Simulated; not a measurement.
MoTe2: geometry relaxation (part 1 of 2)

The run: geometry relaxation of MoTe2 (P6₃/mmc, 6 atoms in the cell). Method and program: DFT PBEsol, scalar-relativistic, plane waves, PAW, spin-polarised.

The structure derives from an entry of the Crystallography Open Database. Figures and captions count atoms from 1; the log counts them from 0 in places.

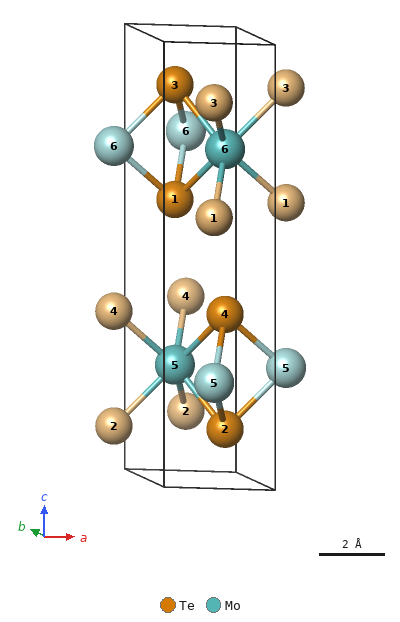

Figure 1. The starting structure (ball-and-stick view of the cell of the calculation, seen slightly off an axis; neighbours outside the cell are drawn fainter; atoms are numbered from 1 in the order of the input). An atom can appear more than once, as a periodic image. Near neighbours in the periodic cell (some may lie outside the picture): Te has 3 Mo at 2.71 Å; Mo has 6 Te at 2.71 Å.

**Input file**
```yaml
crystal:
  lattice:
    - [3.4940370654, 0.0, 0.0]
    - [-1.7470185327, 3.0259248604, 0.0]
    - [0.0, 0.0, 14.0062235862]
  atoms:
    - { symbol: Te, position: [0.3333333333, 0.6666666667, 0.6211076925] }
    - { symbol: Te, position: [0.6666666667, 0.3333333333, 0.1211076925] }
    - { symbol: Te, position: [0.3333333333, 0.6666666667, 0.8788923075] }
    - { symbol: Te, position: [0.6666666667, 0.3333333333, 0.3788923075] }
    - { symbol: Mo, position: [0.3333333333, 0.6666666667, 0.25], spin: 0.05 }
    - { symbol: Mo, position: [0.6666666667, 0.3333333333, 0.75], spin: 0.05 }
basis:
  ecutwfc: 420
  ecutrho_ratio: 4
kpoints:
  mp_grid: { grid: [10, 10, 2] }
hamiltonian:
  xc: pbesol
scf:
  occupations: { method: gaussian, width: 0.05 }
  lower_state_search: "off"
output:
  forces: true
  stress: true
  eigenvalues: true
  populations: true
magnetization:
  spin_polarized: true
relax:
  f_tol: 0.001
  max_steps: 40
checkpoint:
  read: start.run
  write: ck
  compress: false
  write_wavefunctions: false
  write_every: 100000
```

Launched with:
```bash
dft run input.yaml --threads 4 --pin off --max-ram 7168MiB --backend cpu --events-out ev --progress --plain --runs-dir out
```

**Output**
```
Warning: checkpoint.read: spin seed differs: saved 87e3b18fc63c…, current 93859ec313e5…; the loaded state replaces the seed-built initial guess (but the starting_ns of a DFT+U solve that opens without the state's occupation matrices), so the run may converge into the producing seed's basin, or, where the symmetry group that follows from this deck's starting moments and starting_ns does not hold the saved magnetisation, lose that magnetisation at its first build. Where atoms have moved since the state was saved, this difference can also decide whether moments are moved with them. A self-consistent run of this deck without the state starts from its starting moments and, under a DFT+U term, its starting_ns
Warning: output.stress: scf.convergence.dr2_threshold = 1e-9 eV (the default of a walk held to its f_tol) is looser than the 6e-10 eV advised for a printed stress (1e-10 eV for each atom of the cell: 6). What an SCF threshold leaves in a stress goes as its square root, and in the free energy as the threshold itself, and one threshold admits the most on a small cell: of the crystals measured, under no hybrid functional and no lock of the moments, on runs that ended without the residual-converged pass, on stresses that held no estimate of that error, the worst erred by over 100 MPa in a component at 1e-7 eV an atom and by under 5 at 1e-10. Every solve of this run answers to scf.convergence.dr2_threshold, and the tensor of one is reported: a single SCF on the reported geometry and on this run's grids (its basis.xc_grid and basis.ecutrho_ratio typed), with scf.convergence.dr2_threshold at 6e-10 eV or tighter, prints it and tightens no other solve. Else set scf.convergence.dr2_threshold to 6e-10 eV or tighter. The threshold is an SCF's pass mark: one that does not reach it within its budget of iterations ends unconverged, or closes short of it on a stop that the run arms, and scf.convergence.dr2_threshold's page says what that costs each kind of run
Engine: dft, aarch64-unknown-linux-gnu
Pseudopotentials: kind: paw
Pseudopotential: Te, paw, valence charge 16, recommended cutoff 420 eV (normal), Te.paw
Pseudopotential: Mo, paw, valence charge 14, recommended cutoff 420 eV (normal), Mo.paw
Functional definition: PBEsol
  exchange = pbesol_x
  correlation = pbesol_c
Crystal: 6 atoms, lattice volume = 148.084 Å³
Basis set: ecut = 420 eV, 2849 PW (Γ), exchange–correlation on 48×48×192 points (8 copies of the dense FFT grid, shifted against one another)
Bands: 56, of which v1, the nominal top of the filled ones, is band 46 counted from 1 (45 counted from 0)
Symmetry: 24 space group operations
Space group: P63/mmc (ITA 194), of the structure as read, at distance tolerance 5.3e-5 Å
Magnetic group: BNS 194.263 (UNI 1493), of the structure as read, at distance tolerance 5.3e-5 Å
k-points: 28 of 200
Non-local potential: Te, projectors of the file, l = 0: 2, l = 1: 2, l = 2: 2, l = 3: 2
Non-local potential: Mo, projectors of the file, l = 0: 3, l = 1: 2, l = 2: 2, l = 3: 1
PAW form: soft (Blöchl's): semilocal exchange-correlation on the pseudo side does not see the compensation charge
PAW frozen core: Te, regenerated for the run's functional, and the local potential with it (the file was generated under x = pbe(κ = 0.804, μ = 0.2195149727645171), c = pbe(β = 0.06672455060314922))
PAW frozen core: Mo, regenerated for the run's functional, and the local potential with it (the file was generated under x = pbe(κ = 0.804, μ = 0.2195149727645171), c = pbe(β = 0.06672455060314922))
PAW one-centre angular grid: Te, 590 points (default); XC on 64 Gauss nodes
PAW one-centre angular grid: Mo, 590 points (default); XC on 64 Gauss nodes
Initial density: read from a saved state, or passed on in memory by an earlier SCF of this step, an earlier step, the calling program or the single point that the run made first
Stability of the state it starts from, as read at its close in the collinear treatment: not read negative (Ritz values of 1 − χ₀K, real part plus size of imaginary part, from 1.0 to 1.3, by its mixing steps under the symmetry group of the SCF that read it); its run was given moments
Starting moments: Σ|m| = 0.1 μB on 2 of 6 sites; this step starts from the density that it was given
Initial wavefunctions: pseudopotential atomic-orbital guess
Functional: x = pbesol(κ = 0.804, μ = 0.12345679012345678), c = pbesol(β = 0.046)
iter 1 solved again at ethr=1.34e-7 eV; its pass at ethr=3.10e-3 eV (dr2=1.23e-4 eV) is discarded
SCF iter   1: F=—  HF=-37402.717165 eV  |F-HF|=—  |Δ(HF+E_count)|=         —  Δρ=2.48e-7 (↑2.48e-7 ↓2.47e-7)  dr2=3.03e-10  dr2_m=1.38e-15  M=0.000 μB ∫|m|=0.000 μB  β_m=0.30  ethr=1.34e-7  ⟨swp⟩=4.0  Hψ=20894  notcnv=0
eigensolver tolerance schedule: the retry pair's looser diagonalisation over-reported the residual by 406636.10 of it (diagonalisation noise at an unbounded share of the residual, at the tolerance the schedule requests for it); recorded, not acted on — ethr = c·dr2/N_el stays at c = 1.0e-1
preconditioner: auto → Resta (q_TF=auto, 2.520 Å⁻¹)  ε∞=6.9  [insulator: Δε(μ)=0.717 eV  Ē_g=7.541 eV  σ=0.050 eV  W_gap=1.00  n_scr=52 (ndim 8)  ℏωp=18.3 eV  f_vac=0.015  D(μ)=0.00/eV (n_scr^D=0)  ε∞_Penn≈6.9]
spin=Collinear: Resta preconditioning applied to the charge; magnetization (m = ρ↑ − ρ↓) channel mixes plain (no charge-response kernel on spin).
SCF iter   2: F=—  HF=-37402.717156 eV  |F-HF|=—  |Δ(HF+E_count)|=   8.78e-6  Δρ=8.29e-8 (↑8.29e-8 ↓8.28e-8)  dr2=3.29e-11  dr2_m=7.53e-17  M=0.000 μB ∫|m|=0.000 μB  β_m=0.26  ethr=1.00e-12  ⟨swp⟩=7.6  Hψ=11847  notcnv=0
SCF iter   3: F=-37402.717156 eV  HF=-37402.717156 eV  |F-HF|=2.91e-11  |Δ(HF+E_count)|=    0.00e0  Δρ=6.01e-8 (↑6.01e-8 ↓6.00e-8)  dr2=1.69e-11  dr2_m=4.90e-17  M=0.000 μB ∫|m|=0.000 μB  ethr=1.00e-12  ⟨swp⟩=1.0  Hψ=6496  notcnv=0
WARN: the starting moments were not kept: the SCF closed with an absolute magnetisation of 9.7e-9 μB, where they sum to 0.1 μB in size (2 sites). That is at most 0.1 of that sum. Measured as dr2_m measures the in/out step, that magnetisation stands 3.3e-18 eV from none, at or under the dr2_threshold of 1.0e-7 eV: it is no larger than a step whose dr2_m would equal this threshold. The system may hold no moment; this SCF shows only that its start led to no more than that. This SCF took its magnetisation from a saved state (the deck's checkpoint.read, a session's seed or a resume), or from the single point or search that the run made first, and not from the starting moments. Where the run's atoms have moved since that state, how it is taken is a key of its own (checkpoint.density_extrapolation: follow_atoms, where typed, takes the whole of its magnetisation to them with its atoms, but for some exceptions; the density_extrapolation keyword of a session's seed is the same key). To be rid of a resumed run's state, run its deck in a fresh run directory. To be rid of the state of a single point that the run made first, give starting moments in the input or, where a deck that gives them still makes one, type scf.lower_state_search: off. To try another start, run it without that state.
SCF 1 converged in 3 iterations: F = -37402.717156 eV  dr2 = 1.69e-11
  greatest PAW one-centre occupation: 0.999 electrons in one spin orbital (limit 2), on the Mo atom at site 5 (counted from 0), in its partial waves of l = 0
relax step   1: F+E_penalty+E_count = -37402.71715646 eV  Δ(F+E_penalty+E_count) = +0.000e0 eV  max|allowed force component| = 2.213e-4 eV/Å  Δτ_max = 0.0000 Å  (3 SCF iters, dr2 threshold 1.00e-7 eV, accepted)
Initial density: handed on by an earlier stage of this run
Initial wavefunctions: those handed on with the density
iter 1 solved again at ethr=1.00e-12 eV; its pass at ethr=3.10e-3 eV (dr2=1.81e-11 eV) is discarded
SCF iter   1: F=—  HF=-37402.717156 eV  |F-HF|=—  |Δ(HF+E_count)|=         —  Δρ=5.99e-8 (↑5.99e-8 ↓5.98e-8)  dr2=1.68e-11  dr2_m=5.32e-17  M=0.000 μB ∫|m|=0.000 μB  β_m=0.30  ethr=1.00e-12  ⟨swp⟩=1.0  Hψ=7736  notcnv=0
spin=Collinear: Resta preconditioning applied to the charge; magnetization (m = ρ↑ − ρ↓) channel mixes plain (no charge-response kernel on spin).
SCF iter   2: F=-37402.717156 eV  HF=-37402.717156 eV  |F-HF|=0.00e0  |Δ(HF+E_count)|=    0.00e0  Δρ=3.97e-8 (↑3.97e-8 ↓3.97e-8)  dr2=7.28e-12  dr2_m=2.57e-17  M=0.000 μB ∫|m|=0.000 μB  ethr=1.00e-12  ⟨swp⟩=2.2  Hψ=5839  notcnv=0
the starting moments were not kept: the SCF closed with an absolute magnetisation of 8.8e-9 μB, where they sum to 0.1 μB in size (2 sites). That is at most 0.1 of that sum. Measured as dr2_m measures the in/out step, that magnetisation stands 2.8e-18 eV from none, at or under the dr2_threshold of 1.0e-9 eV: it is no larger than a step whose dr2_m would equal this threshold.
SCF 2 converged in 2 iterations: F = -37402.717156 eV  dr2 = 7.28e-12
relax step   2: F+E_penalty+E_count = -37402.71715646 eV  Δ(F+E_penalty+E_count) = -2.183e-11 eV  max|allowed force component| = 2.213e-4 eV/Å  Δτ_max = 0.0000 Å  (2 SCF iters, accepted)
```

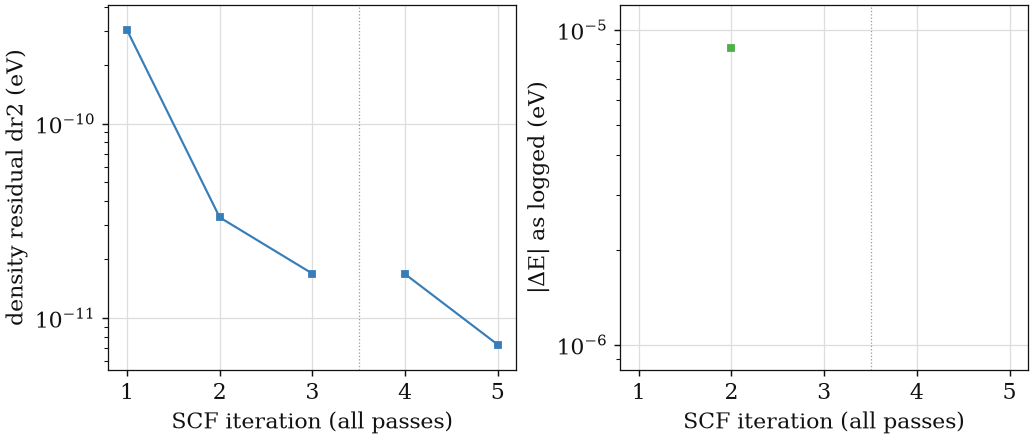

Figure 2. Convergence of the self-consistent field: density residual dr2 and size of the energy change against the SCF iteration. The dotted lines part the SCF passes of the relaxation: geometry steps, rejected trials and re-solves on a re-selected basis. The passes take 3 and 2 iterations.

```
SCF converged after 2 iterations
Magnetization: 0.0000 μB (46.0000 up, 46.0000 down)
Absolute magnetization: 0.0000 μB (∫|ρ↑−ρ↓|, with the PAW one-centre terms)
Spin contamination: 0.0000 ħ² per cell (⟨S²⟩ above its minimum at these occupations)
Per-site moments (μB) at R_I (Å): [(7.778435895279135e-10, 1.1166886096331672), (7.778436264722261e-10, 1.1166886096331665), (7.778435181370018e-10, 1.116688609633167), (7.778435896710299e-10, 1.1166886096331663), (-1.2543865670888142e-9, 1.1166886096331663), (-1.2543865727076306e-9, 1.116688609633167)]
Free energy (F): -37402.717156 eV
Harris-Foulkes:  -37402.717156 eV  (|F-HF|=0.00e0)
Internal energy: -37402.717156 eV  (E = F + TS)
E sigma→0 (E₀):  -37402.717156 eV
Fermi energy:    12.838715 eV
```

Run time: the PBEsol relaxation behind this (6 atoms in its input) took 7.6 s of wall time on 4 threads of Arm Neoverse V2, with a peak memory of 0.72 GiB. The host was shared, so the time is rough. The program was a development build.
